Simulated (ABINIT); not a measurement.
A series of runs on SnS2 (Berndtite-2T).

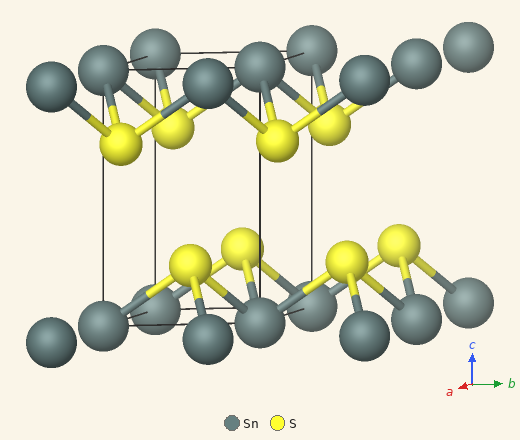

The structure (tin teal, sulfur yellow). Bonds to atoms that aren't drawn are left out. 2×2×1 cells are drawn. Some periodic images of atoms are drawn too.

The database entry behind the starting cell differs from later determinations by our own check (c about 0.5 % short), so it need not match the best structure at ambient conditions.

It takes space group P-3m1 (No. 164, trigonal). Conventional cell: a = 3.639 Å, b = 3.639 Å, c = 5.868 Å, α = 90.00°, β = 90.00°, γ = 120.00°. Sn has 6 S at 2.56 Å nearest. S has 3 Sn at 2.56 Å nearest. Farther neighbours and most contacts between anions are not listed.

```xyz
3
Lattice="3.6390 0.0000 0.0000 -1.8195 3.1515 0.0000 0.0000 0.0000 5.8680" Properties=species:S:1:pos:R:3 pbc="T T T"
Sn    0.0000    0.0000    0.0000
S     0.0000    2.1010    1.4670
S     1.8195    1.0505    4.4010
```

The cell and positions come from the Crystallography Open Database and are kept as given unless a step says otherwise.

G0W0 on PBE (3×3×2 mesh, Godby-Needs plasmon pole), bands and screening cutoff raised together. Program: ABINIT 10.8.3.

| run | 1000 / bands | G0W0 gap (eV) |
| --- | --- | --- |
| 811 bands, screening to 375.5 eV | 1.233 | 2.846 |
| 563 bands, screening to 292.8 eV | 1.776 | 2.840 |
| 386 bands, screening to 225.3 eV | 2.591 | 2.834 |
| 174 bands, screening to 127.6 eV | 5.747 | 2.800 |
| 116 bands, screening to 93.9 eV | 8.621 | 2.756 |

Question: Fit the values against 1000 / bands by a straight line and predict the withheld run, 256 bands, screening to 169 eV (1000 / bands = 3.906). How good is the prediction?

Least squares: the means are x = 3.994 and y = 2.815 eV; Σ(x − x̄)(y − ȳ) = -0.467 and Σ(x − x̄)² = 38.99, so the slope is -0.01198.

G0W0: 2.863 −0.01198 x eV, with an r.m.s. residual of 0.003 eV. It predicts 2.816 eV; the run gave 2.818 eV, a miss of +0.002 eV, 2 % of the range of the series. The prediction is good.

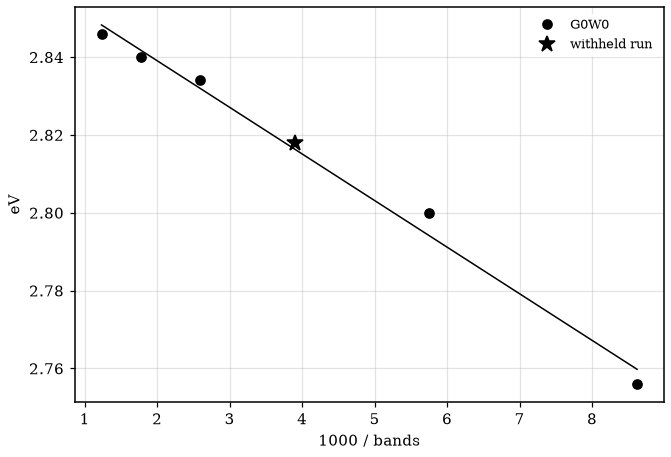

The fit and the withheld run.

The intercept estimates the gap at the basis limit on this mesh.

Limits: not at the basis limit; no spin-orbit coupling; coarse k mesh.

Wall times in the study that this comes from, which may hold more runs than are used here (ABINIT, PBE, SnS2, 3 atoms, cutoff 38 Ha), all on 8 MPI ranks of Arm Neoverse V2, shared host:

| run | k-mesh | bands | screening cutoff | frequencies | wall time |
| --- | --- | --- | --- | --- | --- |
| SCF | 6×6×4 | – | – | – | 13 s |
| states at fixed density | 3×3×2 | 819 | – | – | 85 s |
| screening | 3×3×2 | 116 | 3.5 Ha | plasmon pole | 9.1 s |
| G0W0 self-energy | 3×3×2 | 116 | 3.5 Ha | plasmon pole | 3.9 s |
| screening | 3×3×2 | 174 | 4.7 Ha | plasmon pole | 15 s |
| G0W0 self-energy | 3×3×2 | 174 | 4.7 Ha | plasmon pole | 7.7 s |
| screening | 3×3×2 | 256 | 6.2 Ha | plasmon pole | 24 s |
| G0W0 self-energy | 3×3×2 | 256 | 6.2 Ha | plasmon pole | 15 s |
| screening | 3×3×2 | 386 | 8.3 Ha | plasmon pole | 56 s |
| G0W0 self-energy | 3×3×2 | 386 | 8.3 Ha | plasmon pole | 56 s |
| screening | 3×3×2 | 563 | 10.8 Ha | plasmon pole | 2.1 min |
| G0W0 self-energy | 3×3×2 | 563 | 10.8 Ha | plasmon pole | 2.6 min |
| screening | 3×3×2 | 811 | 13.8 Ha | plasmon pole | 5.3 min |
| G0W0 self-energy | 3×3×2 | 811 | 13.8 Ha | plasmon pole | 7.7 min |

Each time is that of one step. Some steps read the files of earlier runs, which need not all be listed here.

[Paths, hosts, dates, memory and timing lines, banners, echoed tables and standing remarks are left out of the program output.]

[Logs are printed without paths, hosts, clocks, repeated set-up lines and the standing remarks that a program may print on its own settings, such as how far it seeks lower states.]

[Runs of the session that timed out or met a known fault of the program may be left out.]

[Hosts, paths, dates, database ids (printed as entryN), source tags and the programs' standing remarks are cut or masked in the printed files.]

[G0W0 gaps are taken among the corrected bands and points alone; a level outside them can change the order at an edge.]

[Where the unnamed code stands beside ABINIT at settings called matched, ABINIT's density can come from a denser mesh and the files from another edition; pairs whose starting gaps differed by over 0.03 eV were left out, so agreement reads better than it is.]
